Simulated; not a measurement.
**AlN (F-43m): V_Al, q = −3**

One charge state (−3) of a vacancy in AlN (F-43m), run in a cell of 54 host atoms with 1 Al taken out.

Program: an electronic-structure code. Level of theory: plane-wave PAW DFT, r2SCAN; relaxation and single points of a defect supercell at fixed charge in a uniform background. Results are calculated unless marked as measured.

## (1) Set-up

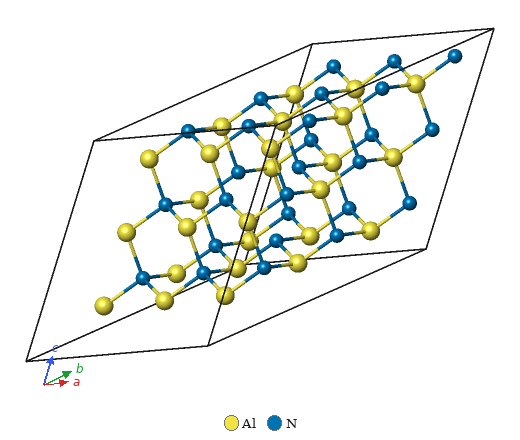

Start, viewed from a free direction; aluminium yellow, nitrogen blue.

The cell holds 53 atoms: 26 Al and 27 N. Its edges and angles: a = 9.269 Å, b = 9.269 Å, c = 9.269 Å, α = 60.0°, β = 60.0°, γ = 60.0°. It derives from AlN (space group F-43m). Nearest the centre at fractional (0.333, 0.667, 0.667): N34 at 1.89 Å, N30 at 1.89 Å, N18 at 1.89 Å, N35 at 1.89 Å, Al23 at 3.09 Å, Al31 at 3.09 Å, Al5 at 3.09 Å, Al13 at 3.09 Å. The cell carries charge −3.

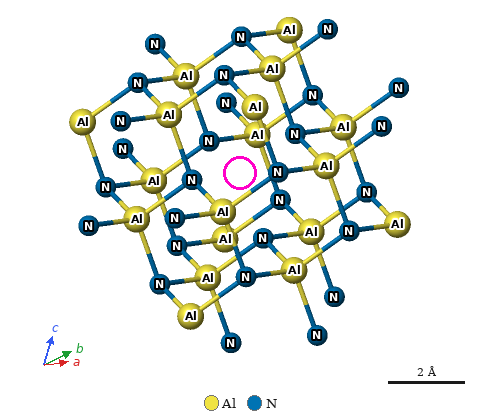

The atoms within 5 Å of the centre. A ring marks the centre wherever it is empty.

Structure file:

```xyz
53
Lattice="0.0000 6.5542 6.5542 6.5542 0.0000 6.5542 6.5542 6.5542 0.0000" Properties=species:S:1:pos:R:3 pbc="T T T"
Al    0.0000    0.0000    0.0000
N     1.0924    1.0924    1.0924
Al    2.1847    2.1847    0.0000
N     3.2771    3.2771    1.0924
Al    4.3695    4.3695    0.0000
N     5.4618    5.4618    1.0924
Al    2.1847    0.0000    2.1847
N     3.2771    1.0924    3.2771
Al    4.3695    2.1847    2.1847
N     5.4618    3.2771    3.2771
Al    6.5542    4.3695    2.1847
N     7.6466    5.4618    3.2771
Al    4.3695    0.0000    4.3695
N     5.4618    1.0924    5.4618
Al    6.5542    2.1847    4.3695
N     7.6466    3.2771    5.4618
Al    8.7389    4.3695    4.3695
N     9.8313    5.4618    5.4618
Al    0.0000    2.1847    2.1847
N     1.0924    3.2771    3.2771
Al    2.1847    4.3695    2.1847
N     3.2771    5.4618    3.2771
Al    4.3695    6.5542    2.1847
N     5.4618    7.6466    3.2771
Al    2.1847    2.1847    4.3695
N     3.2771    3.2771    5.4618
Al    4.3695    4.3695    4.3695
N     5.4618    5.4618    5.4618
Al    6.5542    6.5542    4.3695
N     7.6466    7.6466    5.4618
Al    4.3695    2.1847    6.5542
N     5.4618    3.2771    7.6466
Al    6.5542    4.3695    6.5542
N     7.6466    5.4618    7.6466
N     9.8313    7.6466    7.6466
Al    0.0000    4.3695    4.3695
N     1.0924    5.4618    5.4618
Al    2.1847    6.5542    4.3695
N     3.2771    7.6466    5.4618
Al    4.3695    8.7389    4.3695
N     5.4618    9.8313    5.4618
Al    2.1847    4.3695    6.5542
N     3.2771    5.4618    7.6466
Al    4.3695    6.5542    6.5542
N     5.4618    7.6466    7.6466
Al    6.5542    8.7389    6.5542
N     7.6466    9.8313    7.6466
Al    4.3695    4.3695    8.7389
N     5.4618    5.4618    9.8313
Al    6.5542    6.5542    8.7389
N     7.6466    7.6466    9.8313
Al    8.7389    8.7389    8.7389
N     9.8313    9.8313    9.8313
```

Known beforehand: the electronic dielectric constant, 4.64, and the static one, 8.51, computed on the host (DFPT, PBEsol, on the r2SCAN cell), and a cell off the functional's own equilibrium shifts the ionic part.

The cell's shortest repeat is 9.3 Å.

## (2) Relaxing the atoms, r2SCAN

Random displacements of about 0.05 Å break the site symmetry at the start, so that the relaxation can reach a distorted minimum if there is one. Forces are taken at one point at (¼, ¼, ¼). The cell holds 3 electrons more than the neutral one, with a uniform background that keeps it neutral on the whole.

The input, qm3.relax/input.yaml:

```yaml
crystal:
  lattice:
    - [0.0, 6.55418986, 6.55418986]
    - [6.55418986, 0.0, 6.55418986]
    - [6.55418986, 6.55418986, 0.0]
  atoms:
    - { symbol: Al, position: [0.0, 0.0, 0.0] }
    - { symbol: "N", position: [0.08333333, 0.08333333, 0.08333333] }
    - { symbol: Al, position: [0.0, 0.0, 0.33333333] }
    - { symbol: "N", position: [0.08333333, 0.08333333, 0.41666667] }
    - { symbol: Al, position: [0.0, 0.0, 0.66666667] }
    - { symbol: "N", position: [0.08333333, 0.08333333, 0.75] }
    - { symbol: Al, position: [0.0, 0.33333333, 0.0] }
    - { symbol: "N", position: [0.08333333, 0.41666667, 0.08333333] }
    - { symbol: Al, position: [0.0, 0.33333333, 0.33333333] }
    - { symbol: "N", position: [0.08333333, 0.41666667, 0.41666667] }
    - { symbol: Al, position: [0.0, 0.33333333, 0.66666667] }
    - { symbol: "N", position: [0.08333333, 0.41666667, 0.75] }
    - { symbol: Al, position: [0.0, 0.66666667, 0.0] }
    - { symbol: "N", position: [0.08333333, 0.75, 0.08333333] }
    - { symbol: Al, position: [0.0, 0.66666667, 0.33333333] }
    - { symbol: "N", position: [0.08333333, 0.75, 0.41666667] }
    - { symbol: Al, position: [0.0, 0.66666667, 0.66666667] }
    - { symbol: "N", position: [0.08333333, 0.75, 0.75] }
    - { symbol: Al, position: [0.33333333, 0.0, 0.0] }
    - { symbol: "N", position: [0.41666667, 0.08333333, 0.08333333] }
    - { symbol: Al, position: [0.33333333, 0.0, 0.33333333] }
    - { symbol: "N", position: [0.41666667, 0.08333333, 0.41666667] }
    - { symbol: Al, position: [0.33333333, 0.0, 0.66666667] }
    - { symbol: "N", position: [0.41666667, 0.08333333, 0.75] }
    - { symbol: Al, position: [0.33333333, 0.33333333, 0.0] }
    - { symbol: "N", position: [0.41666667, 0.41666667, 0.08333333] }
    - { symbol: Al, position: [0.33333333, 0.33333333, 0.33333333] }
    - { symbol: "N", position: [0.41666667, 0.41666667, 0.41666667] }
    - { symbol: Al, position: [0.33333333, 0.33333333, 0.66666667] }
    - { symbol: "N", position: [0.41666667, 0.41666667, 0.75] }
    - { symbol: Al, position: [0.33333333, 0.66666667, 0.0] }
    - { symbol: "N", position: [0.41666667, 0.75, 0.08333333] }
    - { symbol: Al, position: [0.33333333, 0.66666667, 0.33333333] }
    - { symbol: "N", position: [0.41666667, 0.75, 0.41666667] }
    - { symbol: "N", position: [0.41666667, 0.75, 0.75] }
    - { symbol: Al, position: [0.66666667, 0.0, 0.0] }
    - { symbol: "N", position: [0.75, 0.08333333, 0.08333333] }
    - { symbol: Al, position: [0.66666667, 0.0, 0.33333333] }
    - { symbol: "N", position: [0.75, 0.08333333, 0.41666667] }
    - { symbol: Al, position: [0.66666667, 0.0, 0.66666667] }
    - { symbol: "N", position: [0.75, 0.08333333, 0.75] }
    - { symbol: Al, position: [0.66666667, 0.33333333, 0.0] }
    - { symbol: "N", position: [0.75, 0.41666667, 0.08333333] }
    - { symbol: Al, position: [0.66666667, 0.33333333, 0.33333333] }
    - { symbol: "N", position: [0.75, 0.41666667, 0.41666667] }
    - { symbol: Al, position: [0.66666667, 0.33333333, 0.66666667] }
    - { symbol: "N", position: [0.75, 0.41666667, 0.75] }
    - { symbol: Al, position: [0.66666667, 0.66666667, 0.0] }
    - { symbol: "N", position: [0.75, 0.75, 0.08333333] }
    - { symbol: Al, position: [0.66666667, 0.66666667, 0.33333333] }
    - { symbol: "N", position: [0.75, 0.75, 0.41666667] }
    - { symbol: Al, position: [0.66666667, 0.66666667, 0.66666667] }
    - { symbol: "N", position: [0.75, 0.75, 0.75] }
  host:
    repeats: [3, 3, 3]
    atoms:
      - { symbol: Al, position: [0.0, 0.0, 0.0] }
      - { symbol: "N", position: [0.25, 0.25, 0.25] }
total_charge: -3
basis:
  ecutwfc: 500
  xc_grid: 2
hamiltonian:
  xc: r2scan
  pseudopotentials: { kind: paw, paw: { folder: soft_1 } }
kpoints:
  mp_grid: { grid: [1, 1, 1], shift: [0.25, 0.25, 0.25] }
scf:
  occupations: { method: fixed }
  max_iter: 100
output:
  forces: true
  charged_corrections:
    epsilon: 4.64
    static_epsilon: 8.51
    defect_position: [0.333333, 0.666667, 0.666667]
relax:
  f_tol: 0.02
  max_steps: 80
  random_displacement: { amplitude: 0.05, seed: 6626 }
checkpoint:
  write: "../qm3.relax.run"
  compress: false
  write_wavefunctions: true
  write_every: 100000
```

Command:

```
> dft run input.yaml --threads 4 --pin off --max-ram 7536MiB --backend cpu --events-out ev --progress --plain --runs-dir out
```

Numbers of over 12 decimals in the logs are rounded to 6 here.

Output:

```text
[... repeated set-up lines and file paths are left out, and long positions are rounded to six places ...]
Engine: dft, aarch64-unknown-linux-gnu
Pseudopotentials: kind: paw
Pseudopotential: Al, paw, valence charge 3, recommended cutoff 500 eV (meta_gga), soft_1/Al.paw
Pseudopotential: N, paw, valence charge 5, recommended cutoff 500 eV (meta_gga), soft_1/N.paw
Functional definition: r2SCAN
  parameter k0 = 0.174
  parameter k1 = 0.065
  parameter a1 = 4.9479
  exchange = r2scan_x(k0 = k0, k1 = k1, a1 = a1)
  correlation = r2scan_c
Crystal: 53 atoms, lattice volume = 563.102 Å³
Basis set: ecut = 500 eV, 14331 PW (Γ), exchange–correlation on 144×144×144 points (8 copies of the dense FFT grid, shifted against one another)
Bands: 161, of which v1, the nominal top of the filled ones, is band 108 counted from 1 (107 counted from 0)
Symmetry: 1 space group operations
k-points: 1
Non-local potential: Al, projectors of the file, l = 0: 2, l = 1: 2, l = 2: 1
Non-local potential: N, projectors of the file, l = 0: 2, l = 1: 2, l = 2: 1
PAW form: soft (Blöchl's): semilocal exchange-correlation on the pseudo side does not see the compensation charge
PAW frozen core: Al, regenerated for the run's functional (the file was generated under x = pbe(κ = 0.804, μ = 0.219515), c = pbe(β = 0.066725))
PAW frozen core: N, regenerated for the run's functional (the file was generated under x = pbe(κ = 0.804, μ = 0.219515), c = pbe(β = 0.066725))
PAW one-centre angular grid: Al, 302 points (default); XC on 160 Gauss nodes
PAW one-centre angular grid: N, 302 points (default); XC on 160 Gauss nodes
Initial density: superposition of atomic densities (chi_scale 0.1, normalization cell, long waves kept (reshape's long-wave potential 0.14 eV rms))
Initial wavefunctions: pseudopotential atomic-orbital guess
Functional: x = r2scan, c = r2scan; τ floored in thin density (d = 2e-4 eV/Å³)
SCF iter   1: F=—  HF=-24508.649570 eV  |F-HF|=—  |Δ(HF+E_count)|=         —  Δρ=1.21e-1  dr2=1.05e2  dr2_τ=1.32e1  ethr=3.10e-3  ⟨swp⟩=5.0  Hψ=530  notcnv=0  defer=49
preconditioner: auto → Resta (q_TF=auto, 2.326 Å⁻¹)  ε∞=3.4  [insulator: Δε(μ)=3.625 eV  Ē_g=14.990 eV  n_scr=112 (ndim 8)  ℏωp=23.0 eV  f_vac=0.000  ε∞_Penn≈3.4]
SCF iter   2: F=—  HF=-24485.794677 eV  |F-HF|=—  |Δ(HF+E_count)|=    2.29e1  Δρ=4.66e-2  dr2=8.33e0  dr2_τ=2.27e0  ethr=3.10e-3  ⟨swp⟩=4.0  Hψ=358  notcnv=0  defer=50
SCF iter   3: F=—  HF=-24487.959823 eV  |F-HF|=—  |Δ(HF+E_count)|=    2.17e0  Δρ=2.31e-2  dr2=2.09e0  dr2_τ=1.27e-1  ethr=3.10e-3  ⟨swp⟩=3.0  Hψ=252  notcnv=0  defer=50
SCF iter   4: F=—  HF=-24488.260017 eV  |F-HF|=—  |Δ(HF+E_count)|=   3.00e-1  Δρ=7.99e-3  dr2=4.23e-1  dr2_τ=6.28e-2  ethr=9.68e-4  ⟨swp⟩=2.0  Hψ=200  notcnv=0  defer=50
SCF iter   5: F=—  HF=-24488.181765 eV  |F-HF|=—  |Δ(HF+E_count)|=   7.83e-2  Δρ=1.48e-3  dr2=8.13e-3  dr2_τ=7.95e-4  ethr=1.96e-4  ⟨swp⟩=2.0  Hψ=256  notcnv=0  defer=51
SCF iter   6: F=—  HF=-24488.183899 eV  |F-HF|=—  |Δ(HF+E_count)|=   2.13e-3  Δρ=4.11e-4  dr2=1.11e-3  dr2_τ=7.37e-5  ethr=3.76e-6  ⟨swp⟩=2.0  Hψ=221  notcnv=0  defer=51
SCF iter   7: F=—  HF=-24488.183912 eV  |F-HF|=—  |Δ(HF+E_count)|=   1.29e-5  Δρ=1.63e-4  dr2=1.51e-4  dr2_τ=2.11e-5  ethr=5.14e-7  ⟨swp⟩=2.0  Hψ=212  notcnv=0  defer=51
SCF iter   8: F=-24488.183888 eV  HF=-24488.183889 eV  |F-HF|=1.64e-6  |Δ(HF+E_count)|=   2.28e-5  Δρ=3.24e-5  dr2=5.16e-6  dr2_τ=7.28e-7  ethr=4.63e-9  ⟨swp⟩=3.0  Hψ=573  notcnv=0
SCF 1 converged in 8 iterations: F = -24488.183888 eV  dr2 = 5.16e-6
  greatest PAW one-centre occupation: 0.804 electrons in one spin orbital (limit 2), on the N atom at site 34 (counted from 0), in its partial waves of l = 0
relax step   1: F+E_penalty+E_count = -24488.18388755 eV  Δ(F+E_penalty+E_count) = +0.000e0 eV  max|allowed force component| = 3.146e0 eV/Å  Δτ_max = 0.0000 Å  (8 SCF iters, dr2 threshold 1.00e-5 eV, accepted)
[... the SCF cycles and remarks between the steps are left out from here to the last step ...]
relax step   2: F+E_penalty+E_count = -24491.13199079 eV  Δ(F+E_penalty+E_count) = -2.948e0 eV  max|allowed force component| = 1.579e0 eV/Å  Δτ_max = 0.1561 Å  (6 SCF iters, dr2 threshold 1.00e-4 eV, accepted)
relax step   3: F+E_penalty+E_count = -24491.87527705 eV  Δ(F+E_penalty+E_count) = -7.433e-1 eV  max|allowed force component| = 3.168e-1 eV/Å  Δτ_max = 0.0673 Å  (6 SCF iters, dr2 threshold 1.00e-4 eV, accepted)
relax step   4: F+E_penalty+E_count = -24491.99097921 eV  Δ(F+E_penalty+E_count) = -1.157e-1 eV  max|allowed force component| = 3.941e-2 eV/Å  Δτ_max = 0.0584 Å  (6 SCF iters, dr2 threshold 6.27e-6 eV, accepted)
relax step   5: F+E_penalty+E_count = -24491.99012830 eV  Δ(F+E_penalty+E_count) = +8.509e-4 eV  max|allowed force component| = 3.994e-2 eV/Å  Δτ_max = 0.0134 Å  (6 SCF iters, rejected (line search))
SCF iter   1: F=—  HF=-24491.992115 eV  |F-HF|=—  |Δ(HF+E_count)|=         —  Δρ=3.02e-4  dr2=5.45e-4  dr2_τ=2.63e-3  ethr=2.54e-6  ⟨swp⟩=5.0  Hψ=325  notcnv=0  defer=50
SCF iter   2: F=—  HF=-24491.991955 eV  |F-HF|=—  |Δ(HF+E_count)|=   1.60e-4  Δρ=1.69e-4  dr2=1.73e-4  dr2_τ=2.85e-6  ethr=2.52e-7  ⟨swp⟩=2.0  Hψ=254  notcnv=0  defer=50
SCF iter   3: F=—  HF=-24491.991907 eV  |F-HF|=—  |Δ(HF+E_count)|=   4.72e-5  Δρ=5.32e-5  dr2=1.28e-5  dr2_τ=2.81e-6  ethr=8.03e-8  ⟨swp⟩=2.0  Hψ=197  notcnv=0  defer=49
SCF iter   4: F=—  HF=-24491.991671 eV  |F-HF|=—  |Δ(HF+E_count)|=   2.37e-4  Δρ=1.78e-5  dr2=1.08e-6  dr2_τ=8.94e-8  ethr=5.92e-9  ⟨swp⟩=2.0  Hψ=213  notcnv=0  defer=49
SCF iter   5: F=—  HF=-24491.991671 eV  |F-HF|=—  |Δ(HF+E_count)|=   7.69e-7  Δρ=4.92e-6  dr2=1.55e-7  dr2_τ=1.79e-8  ethr=5.00e-10  ⟨swp⟩=3.0  Hψ=198  notcnv=0  defer=49
SCF iter   6: F=-24491.991671 eV  HF=-24491.991671 eV  |F-HF|=9.71e-9  |Δ(HF+E_count)|=   1.18e-8  Δρ=1.60e-6  dr2=1.59e-8  dr2_τ=2.03e-9  ethr=4.63e-11  ⟨swp⟩=4.0  Hψ=466  notcnv=0
SCF 6 converged in 6 iterations: F = -24491.991671 eV  dr2 = 1.59e-8
relax step   6: F+E_penalty+E_count = -24491.99167144 eV  Δ(F+E_penalty+E_count) = -6.922e-4 eV  max|allowed force component| = 5.344e-3 eV/Å  Δτ_max = 0.0055 Å  (6 SCF iters, accepted)
NSCF: frozen V_eff on 1 k-points
the band table was solved once a step of the walk had ended and its energy, with any forces and stress, was formed, with the checks that follow a solve (953 applications of the Hamiltonian). They found nothing against the state; [...]
iter 1 solved again at ethr=7.41e-12 eV; its pass at ethr=3.10e-3 eV (dr2=1.60e-8 eV) is discarded
SCF iter   1: F=—  HF=-24491.991671 eV  |F-HF|=—  |Δ(HF+E_count)|=         —  Δρ=1.60e-6  dr2=1.59e-8  dr2_τ=2.03e-9  ethr=7.41e-12  ⟨swp⟩=1.0  Hψ=450  notcnv=0
SCF iter   2: F=-24491.991671 eV  HF=-24491.991671 eV  |F-HF|=4.37e-10  |Δ(HF+E_count)|=   2.94e-9  Δρ=5.52e-7  dr2=2.13e-9  dr2_τ=3.08e-10  ethr=7.37e-12  ⟨swp⟩=3.0  Hψ=360  notcnv=0
SCF 7 converged in 2 iterations: F = -24491.991671 eV  dr2 = 2.13e-9
NSCF: frozen V_eff on 1 k-points
the band table was solved once a step of the walk had ended and its energy, with any forces and stress, was formed, with the checks that follow a solve (652 applications of the Hamiltonian). They found nothing against the state; [...]
SCF converged after 2 iterations
Free energy (F): -24491.991671 eV
Harris-Foulkes:  -24491.991671 eV  (|F-HF|=4.37e-10)
Internal energy: -24491.991671 eV  (E = F + TS)
E sigma→0 (E₀):  -24491.991671 eV
Fermi energy:    8.122152 eV
--- Per-component energies (eV) ---
  E_band       = 261.508830
  E_kinetic    = 4283.158908
  E_local      = -5857.146502  (includes V_loc(G=0)·N_el)
  E_nonlocal   = 1175.375741
  E_hartree    = 2171.605938
  E_xc         = -2590.433882
  E_vxc        = -3187.323505  (∫ρ·V_xc dr)
  E_paw        = -15864.574159  (= ΣΔE_a)
  E_vpaw       = -666.399636  (= ΣTr[D̂ρ^β])
  E_aug_tail   = -0.000126  (compensation charges beyond the density's cutoff)
  E_vtau       = 170.632248  (kinetic-family band-sum trace: ∫τ·v_τ [+ j·A + Jᵃ·Aᵃ] dr)
  E_ewald      = -7807.616530
  E_core_change = -2.361060  (= ΣΔE_core)
  E_smearing   = -0.000000  (= −TS)
  E_closure    = 0.000000  (closes the sum)
  E_deformation_potential = -50.266822  (in the stress; not in F)
  Σ components = -24491.991671   (vs F -24491.991671, Δ=0.00e0)
--- Forces (eV/Å), atoms counted from 1 ---
  atom   1  Al     0.00065158     0.00057976     0.00000265
  atom   2  N     -0.00409727     0.00304683     0.00260593
  [... 2 atoms left out ...]
  atom   5  Al     0.00047658     0.00040673     0.00359818
  [... 7 atoms left out ...]
  atom  13  Al     0.00048770     0.00387304     0.00001247
  [... 4 atoms left out ...]
  atom  18  N      0.00174254     0.00031819     0.00090317
  [... 4 atoms left out ...]
  atom  23  Al    -0.00040096    -0.00167447    -0.00126630
  [... 1 atom left out ...]
  atom  25  Al     0.00323220     0.00020198    -0.00001157
  [... 4 atoms left out ...]
  atom  30  N      0.00093997     0.00124523     0.00004766
  atom  31  Al    -0.00129056    -0.00135369    -0.00169680
  [... 2 atoms left out ...]
  atom  34  N     -0.00000623     0.00035279     0.00119710
  atom  35  N      0.00303811     0.00321316     0.00354556
  [... 16 atoms left out ...]
  atom  52  Al    -0.00240856    -0.00021833    -0.00001984
  [... 1 atom left out ...]
  max |Σ_I F_I| component: 1.29e-2 eV/Å
--- Charged-cell corrections in eV (Makov–Payne, q = -3.000 e, ε = 8.510) ---
  F (periodic)     = -24491.991671  (uncorrected; the corrections below are reported, never added to it)
  E_corr1          = +2.663250  (monopole, q²α_M/2εL)
  F Makov-Payne    = -24489.328421  (F + E_corr1; no measured alignment; for a localised charge, not one spread in a band: unchecked)
  no potential alignment in this run, which stands beside a crystal: run the host's input off dft write-host-input, and read the two finished runs by dft place-levels (neither reads a slab, a wire or a sheet, whose cell leaves a vacuum)
--- Band table (eV) ---
  k-point 0: bands = ["-9.3811", "-8.6398", "-8.2872", "-8.2590", [... 153 left out ...] "17.6210", "17.6557", "18.1563", "18.4799"]
--- Relaxed structure (6 steps of the walk, 5 accepted, 0 SCFs on fresh bases) ---
  F+E_penalty+E_count = -24491.99167144 eV   max|allowed force component| = 5.344e-3 eV/Å
  atoms:
    - { symbol: Al, position: [0.000799, -0.001759, -0.001283] }
    - { symbol: N, position: [0.082768, 0.083246, 0.083727] }
    [... 2 atoms left out ...]
    - { symbol: Al, position: [0.002068, -0.007512, 0.669046] }
    [... 7 atoms left out ...]
    - { symbol: Al, position: [0.002066, 0.668560, -0.007015] }
    [... 4 atoms left out ...]
    - { symbol: N, position: [0.059181, 0.757728, 0.758227] }
    [... 4 atoms left out ...]
    - { symbol: Al, position: [0.335123, -0.007499, 0.668916] }
    [... 1 atom left out ...]
    - { symbol: Al, position: [0.335268, 0.335377, -0.007021] }
    [... 4 atoms left out ...]
    - { symbol: N, position: [0.424455, 0.392485, 0.758218] }
    - { symbol: Al, position: [0.335118, 0.668428, -0.006990] }
    [... 2 atoms left out ...]
    - { symbol: N, position: [0.424436, 0.757748, 0.392988] }
    - { symbol: N, position: [0.424551, 0.757874, 0.758382] }
    [... 16 atoms left out ...]
    - { symbol: Al, position: [0.659175, 0.668425, 0.668926] }
    [... 1 atom left out ...]
```

Wall time 45 s (4 threads of Arm Neoverse V2, shared host); peak memory 1.1 GiB.

(Part 1 of 2 ends here.)

[Logs are printed without paths, hosts, clocks, repeated set-up lines and the standing remarks that a program may print on its own settings, such as how far it seeks lower states.]

[Hosts, paths, dates, database ids (printed as entryN), source tags and the programs' standing remarks are cut or masked in the printed files.]

[A defect's name tells the site on which it was built; relaxed atoms can leave that site.]

[For some hosts the program warned that the k-mesh of the response run may be too coarse for force constants and the static dielectric constant; such warnings are not shown here.]
